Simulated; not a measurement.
**Geometry relaxation, with input and output: C$_{2}$H$_{3}$BO**

- system: C$_{2}$H$_{3}$BO
- method: RKS PBE0-D4/def2-TZVP

Figures and captions count atoms from 1; the log counts them from 0 in places.

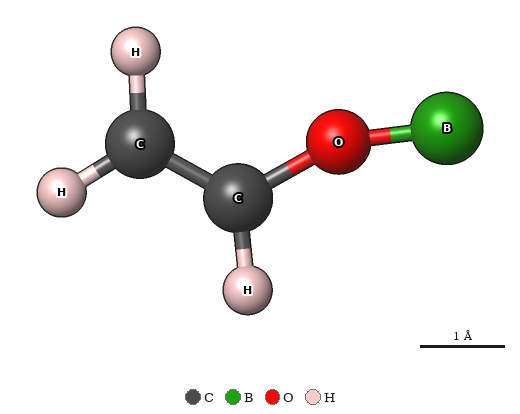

Fig. 1: The structure as given in the input (ball-and-stick view, seen on its broad side). Bond lengths as drawn: B–O 1.30 Å, C–C 1.34 Å, C–H 1.10 Å and C–O 1.37 Å.

Summary

- outcome: converged
- total energy: −4840.0821 eV
- mean-field energy: −4839.9897 eV
- dispersion energy: −0.0924 eV
- SCF solution under orbital rotations: stable
- largest force (length of the vector) at the end: 0.005 eV/Å
- dipole moment: 3.69 D
- hardware: 2 threads of Arm Neoverse V2, 23 GiB of memory available, shared host
- wall time: 19 s (CPU time 35 s)
- peak memory: 0.23 GiB

Input file
```yaml
crystal:
  periodic: [false, false, false]
  atoms:
    - {symbol: C, position_ang: [-0.528464, 0.931325, -0.237537]}
    - {symbol: C, position_ang: [0.303336, 0.027321, 0.291178]}
    - {symbol: B, position_ang: [0.623933, -2.542873, -0.117090]}
    - {symbol: O, position_ang: [0.279923, -1.290132, -0.093203]}
    - {symbol: H, position_ang: [-1.266793, 0.655071, -1.004166]}
    - {symbol: H, position_ang: [-0.473296, 1.974757, 0.100954]}
    - {symbol: H, position_ang: [1.061361, 0.244522, 1.059864]}
basis:
  gaussian: {orbitals: def2-TZVP}
hamiltonian: {xc: pbe0, dispersion: d4}
relax: {f_tol: 0.005, max_steps: 200}
```

Launched with:
```bash
dft run in.yaml --threads 2 --pin off --events-out ev --progress --plain --max-ram 4352MiB
```

The program's output
```
Functional definition: PBE0
  name "PBE0"
  cite "Adamo & Barone, J. Chem. Phys. 110, 6158 (1999) doi:10.1063/1.478522"
  cite "Perdew, Burke & Ernzerhof, Phys. Rev. Lett. 77, 3865 (1996) doi:10.1103/PhysRevLett.77.3865"
  parent pbe
  parameter a = 0.25
  parameter kappa = 0.804
  parameter beta = 0.06672455060314922
  exchange = (1 - a)*pbe_x(kappa = kappa, mu = beta*pi^2/3) + a*exact_x
  correlation = pbe_c(beta = beta)
812 factors; their error is unknown
mean field evaluation 1: about -4834.6493 eV, gradient 5.1e1 eV
mean field evaluation 2: about -4829.2359 eV, gradient 7.3e1 eV
mean field evaluation 4: about -4839.8886 eV, gradient 4.8e0 eV
mean field evaluation 8: about -4839.9426 eV, gradient 3.8e-1 eV
mean field evaluation 16: about -4839.9428 eV, gradient 1.7e-5 eV
mean field -4839.94279134 eV, -177.8646169508 hartree, gradient 1.7e-5 eV, S^2 0.000000; 0 other end points of the search recorded, 0 dependent functions left out
the calculation of the forces begins
reference -4839.94281928 eV, -177.8646179774 hartree; 14, 14 occupied and 128, 128 virtual orbitals, 812 factors
relax step   1: F+E_penalty+E_count = -4840.03437960 eV  Δ(F+E_penalty+E_count) = +0.000e0 eV  max|allowed force component| = 8.050e-1 eV/Å  Δτ_max = 0.0000 Å  (27 SCF iters, accepted)
these checks for a lower state are left out or cut short: starts, cluster_reference, orbital_swaps, neighbouring_geometries, increment
812 factors; their error is unknown
mean field -4839.97853390 eV, -177.8659304656 hartree, gradient 9.9e-6 eV, S^2 0.000000; 0 other end points of the search recorded, 0 dependent functions left out
the calculation of the forces begins
reference -4839.97856175 eV, -177.8659314891 hartree; 14, 14 occupied and 128, 128 virtual orbitals, 812 factors
relax step   2: F+E_penalty+E_count = -4840.07058734 eV  Δ(F+E_penalty+E_count) = -3.621e-2 eV  max|allowed force component| = 3.464e-1 eV/Å  Δτ_max = 0.0217 Å  (33 SCF iters, accepted)
these checks for a lower state are left out or cut short: starts, cluster_reference, orbital_swaps, neighbouring_geometries, increment
812 factors; their error is unknown
mean field -4839.98188229 eV, -177.8660535165 hartree, gradient 9.7e-6 eV, S^2 0.000000; 0 other end points of the search recorded, 0 dependent functions left out
the calculation of the forces begins
reference -4839.98191011 eV, -177.8660545389 hartree; 14, 14 occupied and 128, 128 virtual orbitals, 812 factors
relax step   3: F+E_penalty+E_count = -4840.07412086 eV  Δ(F+E_penalty+E_count) = -3.534e-3 eV  max|allowed force component| = 7.251e-2 eV/Å  Δτ_max = 0.0115 Å  (33 SCF iters, accepted)
these checks for a lower state are left out or cut short: starts, cluster_reference, orbital_swaps, neighbouring_geometries, increment
812 factors; their error is unknown
mean field evaluation 32: about -4839.9808 eV, gradient 4.1e-3 eV
mean field -4839.98298889 eV, -177.8660941835 hartree, gradient 9.7e-6 eV, S^2 0.000000; 0 other end points of the search recorded, 0 dependent functions left out
the calculation of the forces begins
reference -4839.98301670 eV, -177.8660952055 hartree; 14, 14 occupied and 128, 128 virtual orbitals, 812 factors
relax step   4: F+E_penalty+E_count = -4840.07524367 eV  Δ(F+E_penalty+E_count) = -1.123e-3 eV  max|allowed force component| = 6.303e-2 eV/Å  Δτ_max = 0.0097 Å  (33 SCF iters, accepted)
these checks for a lower state are left out or cut short: starts, cluster_reference, orbital_swaps, neighbouring_geometries, increment
812 factors; their error is unknown
mean field -4839.94971366 eV, -177.8648713413 hartree, gradient 9.2e-6 eV, S^2 0.000000; 0 other end points of the search recorded, 0 dependent functions left out
the calculation of the forces begins
reference -4839.94974172 eV, -177.8648723725 hartree; 14, 14 occupied and 128, 128 virtual orbitals, 812 factors
relax step   5: F+E_penalty+E_count = -4840.04189483 eV  Δ(F+E_penalty+E_count) = +3.335e-2 eV  max|allowed force component| = 1.499e0 eV/Å  Δτ_max = 0.1959 Å  (35 SCF iters, rejected (line search))
these checks for a lower state are left out or cut short: starts, cluster_reference, orbital_swaps, neighbouring_geometries, increment
812 factors; their error is unknown
mean field -4839.98749866 eV, -177.8662599143 hartree, gradient 1.2e-5 eV, S^2 0.000000; 0 other end points of the search recorded, 0 dependent functions left out
the calculation of the forces begins
reference -4839.98752641 eV, -177.8662609342 hartree; 14, 14 occupied and 128, 128 virtual orbitals, 812 factors
relax step   6: F+E_penalty+E_count = -4840.07973991 eV  Δ(F+E_penalty+E_count) = -4.496e-3 eV  max|allowed force component| = 3.593e-2 eV/Å  Δτ_max = 0.0524 Å  (31 SCF iters, accepted)
these checks for a lower state are left out or cut short: starts, cluster_reference, orbital_swaps, neighbouring_geometries, increment
812 factors; their error is unknown
mean field -4839.98968161 eV, -177.8663401362 hartree, gradient 1.3e-5 eV, S^2 0.000000; 0 other end points of the search recorded, 0 dependent functions left out
the calculation of the forces begins
reference -4839.98970944 eV, -177.8663411590 hartree; 14, 14 occupied and 128, 128 virtual orbitals, 812 factors
relax step   7: F+E_penalty+E_count = -4840.08203947 eV  Δ(F+E_penalty+E_count) = -2.300e-3 eV  max|allowed force component| = 2.108e-2 eV/Å  Δτ_max = 0.0568 Å  (31 SCF iters, accepted)
these checks for a lower state are left out or cut short: starts, cluster_reference, orbital_swaps, neighbouring_geometries, increment
812 factors; their error is unknown
mean field evaluation 64: about -4839.9897 eV, gradient 4.2e-3 eV
mean field -4839.98970236 eV, -177.8663408988 hartree, gradient 9.2e-6 eV, S^2 0.000000; 0 other end points of the search recorded, 0 dependent functions left out
the calculation of the forces begins
reference -4839.98973021 eV, -177.8663419222 hartree; 14, 14 occupied and 128, 128 virtual orbitals, 812 factors
relax step   8: F+E_penalty+E_count = -4840.08206191 eV  Δ(F+E_penalty+E_count) = -2.244e-5 eV  max|allowed force component| = 5.733e-3 eV/Å  Δτ_max = 0.0037 Å  (33 SCF iters, accepted)
these checks for a lower state are left out or cut short: starts, cluster_reference, orbital_swaps, neighbouring_geometries, increment
812 factors; their error is unknown
mean field -4839.98970194 eV, -177.8663408833 hartree, gradient 9.2e-6 eV, S^2 0.000000; 0 other end points of the search recorded, 0 dependent functions left out
the calculation of the forces begins
reference -4839.98972979 eV, -177.8663419068 hartree; 14, 14 occupied and 128, 128 virtual orbitals, 812 factors
relax step   9: F+E_penalty+E_count = -4840.08205983 eV  Δ(F+E_penalty+E_count) = +2.078e-6 eV  max|allowed force component| = 5.102e-3 eV/Å  Δτ_max = 0.0016 Å  (33 SCF iters, rejected (line search))
these checks for a lower state are left out or cut short: starts, cluster_reference, orbital_swaps, neighbouring_geometries, increment
812 factors; their error is unknown
mean field -4839.98970175 eV, -177.8663408764 hartree, gradient 9.2e-6 eV, S^2 0.000000; 0 other end points of the search recorded, 0 dependent functions left out
the calculation of the forces begins
reference -4839.98972960 eV, -177.8663418999 hartree; 14, 14 occupied and 128, 128 virtual orbitals, 812 factors
relax step  10: F+E_penalty+E_count = -4840.08206260 eV  Δ(F+E_penalty+E_count) = -6.970e-7 eV  max|allowed force component| = 3.338e-3 eV/Å  Δτ_max = 0.0008 Å  (33 SCF iters, accepted)
812 factors; their error is unknown
mean field evaluation 96: about -4839.9897 eV, gradient 3.3e-2 eV
```

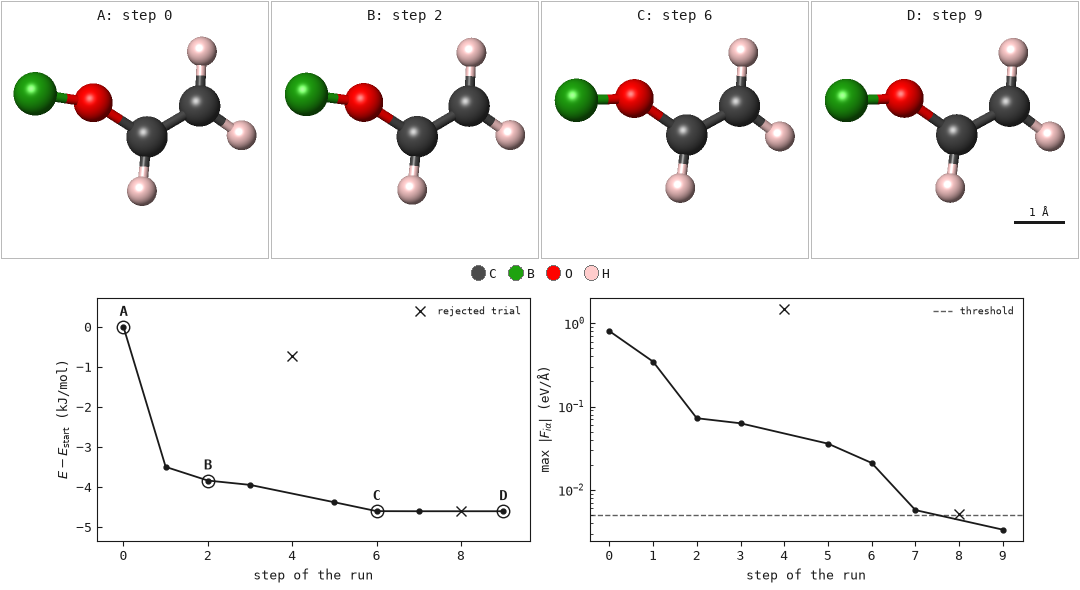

Fig. 2: Frames of the relaxation (ball-and-stick view, seen at an oblique angle) above the curves, on which the letters mark them (the first geometry is step 0 here and step 1 in the log).

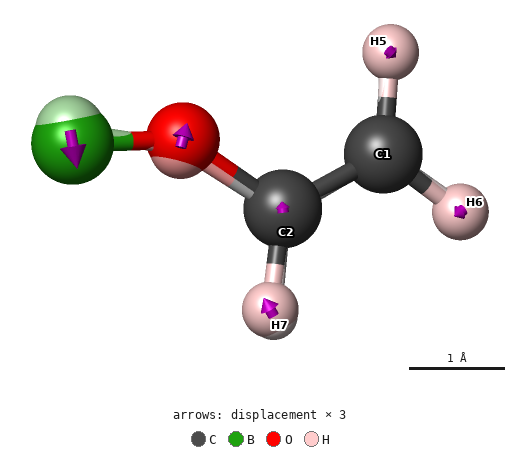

Fig. 3: Start (faint) and end (solid) with the displacements as pink arrows, magnified 3 times (ball-and-stick view, seen at an oblique angle). The two geometries are laid on each other by the best rigid fit. The atom that moves furthest after the best rigid fit is B3 (0.14 Å). Largest moves by element: B 0.14 Å, O 0.09 Å, H 0.07 Å, C 0.04 Å. Among the contacts that change: C1–C2 1.337 → 1.317 Å, C1–H5 1.100 → 1.082 Å, B3–O4 1.299 → 1.289 Å. Among the angles that change: C2–O4–B3 157.8° → 145.5°. After 9 geometry steps the energy has fallen by 4.60 kJ/mol. The largest force component goes from 0.81 to 0.0033 eV/Å. The line search rejected the trial steps at points 4, 8 (counted from 0) and went back. (Atoms are counted from 1 in the order of the input.)

```
mean field -4839.98970175 eV, -177.8663408764 hartree, gradient 9.2e-6 eV, S^2 0.000000; 1 other end points of the search recorded, 0 dependent functions left out
the calculation of the forces begins
reference -4839.98972960 eV, -177.8663418999 hartree; 14, 14 occupied and 128, 128 virtual orbitals, 812 factors
Total energy: -4840.08209045 eV, -177.8697360986 hartree
Atom 0 at    -0.523228     0.929719    -0.233188 Å, force    -0.001722     0.002637    -0.001693 eV/Å
Atom 1 at     0.278787     0.010363     0.263304 Å, force     0.002310    -0.002057     0.003338 eV/Å
Atom 2 at     0.703083    -2.477163    -0.024360 Å, force     0.000042     0.000098    -0.000033 eV/Å
Atom 3 at     0.213037    -1.292501    -0.156810 Å, force     0.000497    -0.000340    -0.000752 eV/Å
Atom 4 at    -1.260933     0.692508    -0.988554 Å, force    -0.000467     0.000165     0.000546 eV/Å
Atom 5 at    -0.444146     1.947790     0.121483 Å, force     0.000448    -0.000473    -0.000559 eV/Å
Atom 6 at     1.033400     0.189275     1.018124 Å, force    -0.001108    -0.000029    -0.000846 eV/Å
Dipole moment:    -0.140357     0.751766     0.075625 e Å
```

Trajectory as extended XYZ (Å, eV, eV/Å), 10 frames, from step=1 to step=10
```
7
Properties=species:S:1:pos:R:3:forces:R:3 step=1 energy=-4840.03438
C    -0.5285    0.9313   -0.2375    0.3589  -0.4423   0.2110
C     0.3033    0.0273    0.2912   -0.2252   0.5441  -0.0588
B     0.6239   -2.5429   -0.1171   -0.1665   0.8050   0.0663
O     0.2799   -1.2901   -0.0932    0.0875  -0.3517  -0.0158
H    -1.2668    0.6551   -1.0042    0.4064   0.1462   0.4211
H    -0.4733    1.9748    0.1010   -0.0150  -0.5820  -0.1734
H     1.0614    0.2445    1.0599   -0.4461  -0.1193  -0.4505
7
Properties=species:S:1:pos:R:3:forces:R:3 step=2 energy=-4840.07059
C    -0.5225    0.9230   -0.2347    0.0505  -0.0756   0.0306
C     0.2996    0.0307    0.2887    0.0134   0.0910   0.0354
B     0.6206   -2.5222   -0.1145   -0.0512   0.3464   0.0477
O     0.2742   -1.2804   -0.0959    0.0081  -0.2200  -0.0529
H    -1.2522    0.6498   -0.9919    0.1047   0.0487   0.1099
H    -0.4677    1.9538    0.1006   -0.0101  -0.1485  -0.0515
H     1.0480    0.2454    1.0476   -0.1154  -0.0420  -0.1192
7
Properties=species:S:1:pos:R:3:forces:R:3 step=3 energy=-4840.07412
C    -0.5215    0.9204   -0.2333    0.0064  -0.0034  -0.0055
C     0.2981    0.0302    0.2872    0.0333  -0.0060   0.0331
B     0.6222   -2.5116   -0.1102    0.0391  -0.0027   0.0358
O     0.2711   -1.2783   -0.0981   -0.0725   0.0010  -0.0679
H    -1.2480    0.6508   -0.9881   -0.0119   0.0013  -0.0069
H    -0.4656    1.9468    0.1001   -0.0038   0.0124   0.0033
H     1.0437    0.2417    1.0424    0.0094  -0.0026   0.0080
7
Properties=species:S:1:pos:R:3:forces:R:3 step=4 energy=-4840.07524
C    -0.5214    0.9207   -0.2333    0.0028   0.0144  -0.0019
C     0.2970    0.0285    0.2858    0.0197   0.0075   0.0228
B     0.6288   -2.5091   -0.1035    0.0404  -0.0122   0.0344
O     0.2657   -1.2789   -0.1033   -0.0630  -0.0060  -0.0604
H    -1.2492    0.6541   -0.9881   -0.0060  -0.0030  -0.0036
H    -0.4641    1.9467    0.1014   -0.0019   0.0078   0.0035
H     1.0432    0.2379    1.0410    0.0081  -0.0085   0.0050
7
Properties=species:S:1:pos:R:3:forces:R:3 step=5 energy=-4840.04190 accepted=F
C    -0.5250    0.9375   -0.2315    0.0109   0.0396   0.0035
C     0.2662   -0.0029    0.2477   -0.0563   0.0582  -0.0245
B     0.7631   -2.4693    0.0334   -0.7553   1.4695  -0.2996
O     0.1704   -1.2979   -0.1966    0.7777  -1.4991   0.3049
H    -1.2698    0.7246   -0.9896    0.0414  -0.0150   0.0458
H    -0.4325    1.9524    0.1343    0.0153  -0.0657  -0.0046
H     1.0276    0.1557    1.0023   -0.0337   0.0124  -0.0256
7
Properties=species:S:1:pos:R:3:forces:R:3 step=6 energy=-4840.07974
C    -0.5209    0.9268   -0.2351   -0.0084  -0.0359   0.0207
C     0.2883    0.0201    0.2750    0.0174   0.0284   0.0119
B     0.6647   -2.4986   -0.0668    0.0135   0.0355   0.0227
O     0.2415   -1.2856   -0.1285   -0.0358  -0.0137  -0.0336
H    -1.2565    0.6723   -0.9874    0.0167   0.0108   0.0009
H    -0.4551    1.9490    0.1112    0.0041  -0.0100  -0.0077
H     1.0380    0.2161    1.0315   -0.0075  -0.0151  -0.0148
7
Properties=species:S:1:pos:R:3:forces:R:3 step=7 energy=-4840.08204
C    -0.5231    0.9293   -0.2333   -0.0030   0.0052  -0.0006
C     0.2793    0.0108    0.2643    0.0036   0.0194   0.0084
B     0.7007   -2.4784   -0.0278    0.0026  -0.0021   0.0020
O     0.2149   -1.2917   -0.1542   -0.0048  -0.0211  -0.0107
H    -1.2608    0.6913   -0.9885    0.0018  -0.0007   0.0014
H    -0.4445    1.9477    0.1205    0.0002  -0.0012  -0.0005
H     1.0335    0.1911    1.0191   -0.0003   0.0005   0.0000
7
Properties=species:S:1:pos:R:3:forces:R:3 step=8 energy=-4840.08206
C    -0.5232    0.9297   -0.2332    0.0025  -0.0041   0.0012
C     0.2788    0.0104    0.2637   -0.0057   0.0020  -0.0048
B     0.7030   -2.4773   -0.0251    0.0009  -0.0015   0.0005
O     0.2130   -1.2926   -0.1564    0.0004   0.0045   0.0016
H    -1.2610    0.6922   -0.9883   -0.0002   0.0003  -0.0002
H    -0.4440    1.9479    0.1210    0.0004   0.0004   0.0006
H     1.0333    0.1896    1.0185    0.0017  -0.0016   0.0010
7
Properties=species:S:1:pos:R:3:forces:R:3 step=9 energy=-4840.08206 accepted=F
C    -0.5233    0.9299   -0.2334   -0.0004  -0.0009   0.0011
C     0.2784    0.0103    0.2632    0.0050  -0.0051   0.0033
B     0.7040   -2.4769   -0.0240   -0.0006   0.0005  -0.0003
O     0.2128   -1.2927   -0.1567   -0.0026   0.0002  -0.0029
H    -1.2614    0.6930   -0.9885    0.0003   0.0001  -0.0001
H    -0.4437    1.9479    0.1215   -0.0001   0.0003  -0.0009
H     1.0332    0.1885    1.0180   -0.0015   0.0049  -0.0001
7
Properties=species:S:1:pos:R:3:forces:R:3 step=10 energy=-4840.08206
C    -0.5232    0.9297   -0.2332   -0.0017   0.0026  -0.0017
C     0.2788    0.0104    0.2633    0.0023  -0.0021   0.0033
B     0.7031   -2.4772   -0.0244    0.0000   0.0001   0.0000
O     0.2130   -1.2925   -0.1568    0.0005  -0.0003  -0.0008
H    -1.2609    0.6925   -0.9886   -0.0005   0.0002   0.0005
H    -0.4441    1.9478    0.1215    0.0004  -0.0005  -0.0006
H     1.0334    0.1893    1.0181   -0.0011   0.0000  -0.0008
```

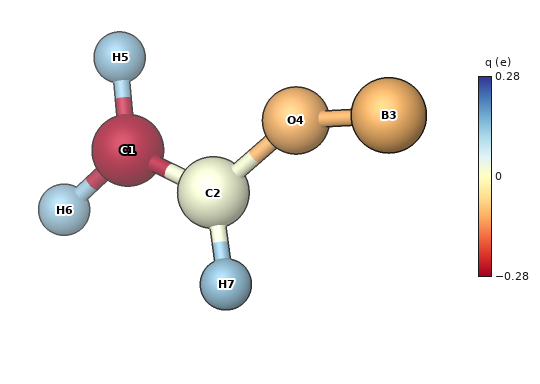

Fig. 4: Mulliken charges, as the colour of each atom (ball-and-stick view, seen at a tilt; atoms are numbered from 1 in the order of the input). By element: C −0.27 to +0.02, B −0.10, O −0.10 and H +0.15 to +0.16 e.
